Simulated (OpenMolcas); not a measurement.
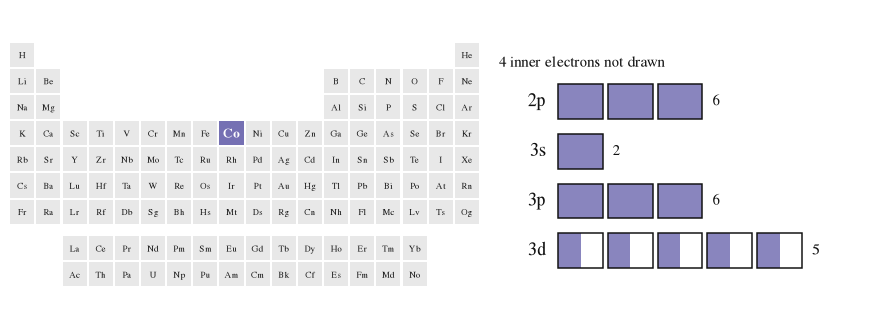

**Figure 1.** Left, the place of cobalt in the periodic table; right, the outer shells of the leading configuration of the lowest level: a box for each of the 2l + 1 orbitals, shaded by the share of the shell that is filled, with the electron count at the right.

# Co⁴⁺: multiconfigurational calculation (part 1 of 2)

Co⁴⁺, among 3 point charges of −2 e at 2.23 Å, trigonal planar (D3h), whose field is part of the energies. Computed at this level: state-averaged CASSCF, active space 5 electrons in the shell 3d, basis ANO-RCC-VDZP, DKH2 scalar Hamiltonian, spin-orbit coupling by RASSI with atomic mean-field integrals (OpenMolcas).

**The input**
```
&GATEWAY
Coord
1

Co 0.0 0.0 0.0
Basis=ANO-RCC-VDZP
Group=NoSym
NoMove
AngMom=0.0 0.0 0.0
AMFI
XField
3 Angstrom 0
2.230000 0.000000 0.000000 -2.000000
-1.115000 1.931237 0.000000 -2.000000
-1.115000 -1.931237 0.000000 -2.000000
&SEWARD
&RASSCF
FileOrb=start.orb
Symmetry=1
Spin=6
nActEl=5 0 0
Inactive=9
Ras2=5
CIRoot=1 1 1
SDav=1
CIMx=300
Iter=120 100
PrWF=0.3
OrbListing=Nothing
MaxOrb=0
>>> COPY $Project.JobIph JOB001
&RASSCF
FileOrb=start.orb
Symmetry=1
Spin=4
nActEl=5 0 0
Inactive=9
Ras2=5
CIRoot=24 24 1
SDav=24
CIMx=300
Iter=120 100
PrWF=0.3
OrbListing=Nothing
MaxOrb=0
>>> COPY $Project.JobIph JOB002
&RASSCF
FileOrb=start.orb
Symmetry=1
Spin=2
nActEl=5 0 0
Inactive=9
Ras2=5
CIRoot=75 75 1
SDav=75
CIMx=300
Iter=120 100
PrWF=0.3
OrbListing=Nothing
MaxOrb=0
>>> COPY $Project.JobIph JOB003
&RASSI
NrOfJobIphs=3 1 24 75
1
1 2 3 4 5 6 7 8 9 10 11 12 13 14 15 16 17 18 19 20 21 22 23 24
1 2 3 4 5 6 7 8 9 10 11 12 13 14 15 16 17 18 19 20 21 22 23 24 25 26 27
28 29 30 31 32 33 34 35 36 37 38 39 40 41 42 43 44 45 46 47 48 49 50 51
52 53 54 55 56 57 58 59 60 61 62 63 64 65 66 67 68 69 70 71 72 73 74 75
IphNames
JOB001
JOB002
JOB003
EJob
SpinOrbit
DIPRint=1.0
SOCoupling=1000.0
Subsets=2
Property=9
'ANGMOM' 1 'ANGMOM' 2 'ANGMOM' 3 'MLTPL  1' 1 'MLTPL  1' 2 'MLTPL  1' 3
'AMFI' 1 'AMFI' 2 'AMFI' 3
SOProperty=3
'ANGMOM' 1 'ANGMOM' 2 'ANGMOM' 3
```

The file start.orb holds starting orbitals from an earlier step. A driver script formed the levels outside the program, from RASSI's spin-orbit matrix and the active-space energies, averaged over the components of each term or state.

Launched with:
```bash
OMP_NUM_THREADS=1 MOLCAS_MEM=1689 MOLCAS_PROJECT=a pymolcas a.inp > a.log  # once for each step of the input, in one work folder
```

**The program's output (extracts)**
```
--- SEWARD ---
Basis set label: CO.ANO-RCC...5S4P2D1F.

      Electronic valence basis set:
      ------------------
      Associated Effective Charge  27.000000 au
      Associated Actual Charge     27.000000 au
      Nuclear Model: Point charge

      Shell  nPrim  nBasis  Cartesian Spherical Contaminant
         s      21       5        X
         p      15       4        X
         d      10       2                 X
         f       6       1                 X
                  Relativistic Douglas-Kroll-Hess integrals:
                    - DKH order of Hamiltonian: 2
                    - DKH order of Properties : 0
                  Atomic mean-field integrals
--- RASSCF ---
Wave function specifications:
      -----------------------------

      Number of closed shell electrons          18
      Number of electrons in active shells       5
      Max number of holes in RAS1 space          0
      Max nr of electrons in RAS3 space          0
      Number of inactive orbitals                9
      Number of active orbitals                  5
      Number of secondary orbitals              20
      Spin quantum number                      2.5
      State symmetry                             1
Orbital specifications:
      -----------------------

      Symmetry species                           1
                                                 a
      Frozen orbitals                            0
      Inactive orbitals                          9
      Active orbitals                            5
      RAS1 orbitals                              0
      RAS2 orbitals                              5
      RAS3 orbitals                              0
      Secondary orbitals                        20
      Deleted orbitals                           0
      Number of basis functions                 34
      Number of CSFs                             1
      Number of root(s) required                 1
      Iter CI   SX   CI       RASSCF       Energy    max ROT     max BLB   max BLB  Level Ln srch  Step   QN
          iter iter root      energy       change     param      element    value   shift minimum  type update
 Nr of preliminary CI iterations:   1
      Total energies have been shifted. Add                -1000.00 au
        1   1    7    1  -392.95843148    0.00E+00  -2.22E-01*   7  20 1 -7.26E-01*  0.00   0.00    SX    NO
        2   1    7    1  -393.70106334   -7.43E-01* -2.79E-02    9  22 1  3.25E-01*  0.00   0.00    SX    NO
        3   1    6    1  -393.72605937   -2.50E-02* -2.41E-02    7  20 1 -5.49E-02*  0.00   0.00    SX    NO
        4   1    6    1  -393.72926678   -3.21E-03* -1.12E-02    9  22 1  3.93E-02*  0.00   0.00    SX    NO
        5   1    6    1  -393.73003809   -7.71E-04*  3.87E-03    7  20 1 -1.89E-02*  0.00   0.66    QN   YES
        6   1    5    1  -393.73032945   -2.91E-04* -1.14E-04   12  25 1  2.98E-04*  0.00   1.02    QN   YES
        7   1    4    1  -393.73032963   -1.77E-07*  1.12E-05    9  22 1  2.07E-05   0.00   1.01    QN   YES
        8   1    3    1  -393.73032963   -4.82E-10   3.23E-06   12  16 1 -5.21E-06   0.00   0.99    QN   YES
      Convergence after  8 iterations
        9   1    3    1  -393.73032963   -4.18E-11   3.23E-06    9  22 1 -1.32E-06   0.00   0.99    QN   YES
      Natural orbitals and occupation numbers for root  1
      sym 1:   1.000000   1.000000   1.000000   1.000000   1.000000
::    RASSCF root number  1 Total energy:  -1393.73032963
--- RASSCF ---
Wave function specifications:
      -----------------------------

      Number of closed shell electrons          18
      Number of electrons in active shells       5
      Max number of holes in RAS1 space          0
      Max nr of electrons in RAS3 space          0
      Number of inactive orbitals                9
      Number of active orbitals                  5
      Number of secondary orbitals              20
      Spin quantum number                      1.5
      State symmetry                             1
Orbital specifications:
      -----------------------

      Symmetry species                           1
                                                 a
      Frozen orbitals                            0
      Inactive orbitals                          9
      Active orbitals                            5
      RAS1 orbitals                              0
      RAS2 orbitals                              5
      RAS3 orbitals                              0
      Secondary orbitals                        20
      Deleted orbitals                           0
      Number of basis functions                 34
      Number of CSFs                            24
      Number of root(s) required                24
      Iter CI   SX   CI       RASSCF       Energy    max ROT     max BLB   max BLB  Level Ln srch  Step   QN
          iter iter root      energy       change     param      element    value   shift minimum  type update
 Nr of preliminary CI iterations:   1
      Total energies have been shifted. Add                -1000.00 au
        1   1    6    0  -393.48537927    0.00E+00   1.36E-02   10  23 1 -2.53E-02*  0.00   0.00    SX    NO
        2   1    6    0  -393.48648869   -1.11E-03* -4.76E-03    9  20 1 -2.01E-02*  0.00   0.00    SX    NO
        3   1    6    0  -393.48665424   -1.66E-04* -2.70E-03    9  20 1  8.34E-03*  0.00   0.00    SX    NO
        4   1    6    0  -393.48669641   -4.22E-05* -1.37E-03    8  21 1 -4.52E-03*  0.00   0.00    SX    NO
        5   1    5    0  -393.48670771   -1.13E-05* -4.67E-04    9  20 1  2.32E-03*  0.00   0.66    QN   YES
        6   1    3    0  -393.48671181   -4.10E-06*  7.92E-07    9  20 1  2.89E-06   0.00   1.00    QN   YES
        7   1    2    0  -393.48671181   -8.64E-12   1.55E-07   12  16 1 -2.02E-07   0.00   1.00    QN   YES
      Convergence after  7 iterations
        8   1    2    0  -393.48671181   -2.27E-12   1.55E-07   12  16 1  6.17E-08   0.00   1.00    QN   YES
      Natural orbitals and occupation numbers for root  1
      sym 1:   0.871285   1.128715   1.000000   1.128715   0.871285
      Natural orbitals and occupation numbers for root  2
      sym 1:   0.871280   1.128720   1.000000   1.128720   0.871280
      Natural orbitals and occupation numbers for root  3
      sym 1:   1.000000   1.000000   1.150032   1.000000   0.849968
::    RASSCF root number  1 Total energy:  -1393.53996996
::    RASSCF root number  2 Total energy:  -1393.53996555
::    RASSCF root number  3 Total energy:  -1393.53979791
::    RASSCF root number  4 Total energy:  -1393.53979791
::    RASSCF root number  5 Total energy:  -1393.53906677
::    RASSCF root number  6 Total energy:  -1393.53906677
::    RASSCF root number  7 Total energy:  -1393.53866303
::    RASSCF root number  8 Total energy:  -1393.53694700
::    RASSCF root number  9 Total energy:  -1393.53694700
::    RASSCF root number 10 Total energy:  -1393.51412263
::    RASSCF root number 11 Total energy:  -1393.51412263
::    RASSCF root number 12 Total energy:  -1393.50724963
::    RASSCF root number 13 Total energy:  -1393.49547735
::    RASSCF root number 14 Total energy:  -1393.49547735
::    RASSCF root number 15 Total energy:  -1393.49011408
::    RASSCF root number 16 Total energy:  -1393.48668649
::    RASSCF root number 17 Total energy:  -1393.48668649
::    RASSCF root number 18 Total energy:  -1393.40877610
::    RASSCF root number 19 Total energy:  -1393.40659696
::    RASSCF root number 20 Total energy:  -1393.40659696
::    RASSCF root number 21 Total energy:  -1393.40563171
::    RASSCF root number 22 Total energy:  -1393.40563013
::    RASSCF root number 23 Total energy:  -1393.40384651
::    RASSCF root number 24 Total energy:  -1393.40384651
--- RASSCF ---
Wave function specifications:
      -----------------------------

      Number of closed shell electrons          18
      Number of electrons in active shells       5
      Max number of holes in RAS1 space          0
      Max nr of electrons in RAS3 space          0
      Number of inactive orbitals                9
      Number of active orbitals                  5
      Number of secondary orbitals              20
      Spin quantum number                      0.5
      State symmetry                             1
Orbital specifications:
      -----------------------

      Symmetry species                           1
                                                 a
      Frozen orbitals                            0
      Inactive orbitals                          9
      Active orbitals                            5
      RAS1 orbitals                              0
      RAS2 orbitals                              5
      RAS3 orbitals                              0
      Secondary orbitals                        20
      Deleted orbitals                           0
      Number of basis functions                 34
      Number of CSFs                            75
      Number of root(s) required                75
      Iter CI   SX   CI       RASSCF       Energy    max ROT     max BLB   max BLB  Level Ln srch  Step   QN
          iter iter root      energy       change     param      element    value   shift minimum  type update
 Nr of preliminary CI iterations:   1
      Total energies have been shifted. Add                -1000.00 au
        1   1    6    0  -393.34134668    0.00E+00  -8.19E-03   12  25 1 -1.52E-02*  0.00   0.00    SX    NO
        2   1    6    0  -393.34175472   -4.08E-04* -2.85E-03    9  20 1 -1.23E-02*  0.00   0.00    SX    NO
        3   1    6    0  -393.34181470   -6.00E-05* -1.62E-03    9  20 1  5.02E-03*  0.00   0.00    SX    NO
        4   1    6    0  -393.34182994   -1.52E-05* -8.18E-04    9  20 1 -2.73E-03*  0.00   0.00    SX    NO
        5   1    5    0  -393.34183399   -4.05E-06* -2.79E-04    9  20 1  1.39E-03*  0.00   0.66    QN   YES
        6   1    3    0  -393.34183545   -1.46E-06*  3.64E-07   12  25 1 -9.40E-07   0.00   1.00    QN   YES
        7   1    2    0  -393.34183545   -1.36E-12  -3.02E-08    7  22 1 -1.15E-07   0.00   2.50    QN   YES
      Convergence after  7 iterations
        8   1    2    0  -393.34183545   -1.36E-12  -3.02E-08   12  16 1  1.40E-08   0.00   2.50    QN   YES
      Natural orbitals and occupation numbers for root  1
      sym 1:   0.929421   1.060381   0.915744   1.074433   1.020020
      Natural orbitals and occupation numbers for root  2
      sym 1:   0.929417   1.074433   1.020021   1.060381   0.915747
      Natural orbitals and occupation numbers for root  3
      sym 1:   0.934585   1.043675   1.043478   1.043678   0.934585
::    RASSCF root number  1 Total energy:  -1393.45768496
::    RASSCF root number  2 Total energy:  -1393.45768496
::    RASSCF root number  3 Total energy:  -1393.45767415
::    RASSCF root number  4 Total energy:  -1393.45767059
::    RASSCF root number  5 Total energy:  -1393.45767059
::    RASSCF root number  6 Total energy:  -1393.45749968
::    RASSCF root number  7 Total energy:  -1393.45749615
::    RASSCF root number  8 Total energy:  -1393.45706742
::    RASSCF root number  9 Total energy:  -1393.45706742
::    RASSCF root number 10 Total energy:  -1393.45647870
::    RASSCF root number 11 Total energy:  -1393.45647870
::    RASSCF root number 12 Total energy:  -1393.45614291
::    RASSCF root number 13 Total energy:  -1393.45614291
::    RASSCF root number 14 Total energy:  -1393.42303236
::    RASSCF root number 15 Total energy:  -1393.42303236
::    RASSCF root number 16 Total energy:  -1393.42071482
::    RASSCF root number 17 Total energy:  -1393.42071482
::    RASSCF root number 18 Total energy:  -1393.42011201
::    RASSCF root number 19 Total energy:  -1393.41591125
::    RASSCF root number 20 Total energy:  -1393.41590181
::    RASSCF root number 21 Total energy:  -1393.41557867
::    RASSCF root number 22 Total energy:  -1393.41415237
::    RASSCF root number 23 Total energy:  -1393.41415237
::    RASSCF root number 24 Total energy:  -1393.40998261
::    RASSCF root number 25 Total energy:  -1393.40998261
::    RASSCF root number 26 Total energy:  -1393.40246200
::    RASSCF root number 27 Total energy:  -1393.40246200
::    RASSCF root number 28 Total energy:  -1393.40234763
::    RASSCF root number 29 Total energy:  -1393.40234451
::    RASSCF root number 30 Total energy:  -1393.40110838
```

(Continued in part 2.) Outcome of the run: converged.

Run time: the OpenMolcas run behind this took 27 s of wall time on one thread of Arm Neoverse V1. The host was shared with other jobs, which can slow a run.
